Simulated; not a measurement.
# Spectral function of monolayer ZrCl

A single sheet of ZrCl, cut from the crystal (space group P3̄m1), with relaxed atoms (a = 3.347 Å in the plane). On the left, the states along lines of the zone; on the right, cuts at fixed wave vector, each scaled to its own maximum. Taken from an LDA calculation by the program (a plane-wave cutoff of 420 eV and 12 × 12 × 1 k-points). Zero is the Fermi level.

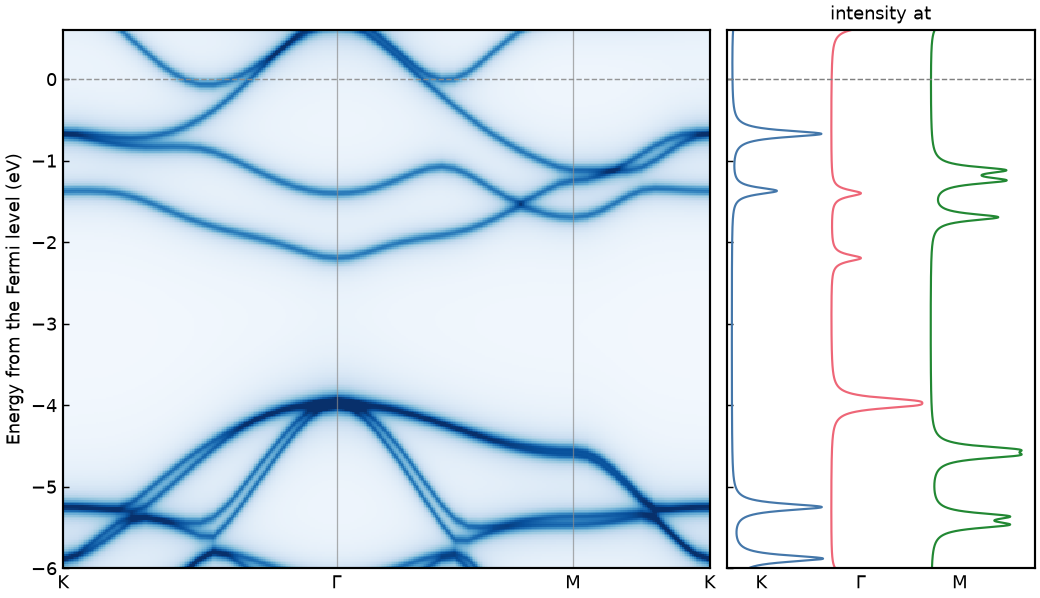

## Questions

1. At which energies does the curve at Γ peak, counting down from zero?
2. Is this a metal or does it have a gap?

## Answers

1. At −1.40, −2.19 and −3.98 eV.
2. Bands cross the Fermi level on this path, so the sheet is a metal in this calculation.

For this picture levels are drawn 100 meV wide (full width at half height), and joined by number between the computed points, so a crossing can look like a narrow gap; dark means much weight. Kohn–Sham levels stand in for the energies that photoemission would measure, and matrix elements, which fade or hide some bands in a real spectrum, are left out. Photoemission itself sees only the part below zero. Whether ZrCl takes this crystal structure at room conditions isn't tested here. The run leaves spins out, which could split the bands at the Fermi level. Spin–orbit coupling is left out.

Measured cost: 2.7 s on 8 threads of AMD EPYC 7B13 (Zen 3), shared host (SCF, states at listed k-points, fields at the nuclei and DOS, LDA, ZrCl, 4 atoms, k-mesh 12×12×1, cutoff 420 eV).
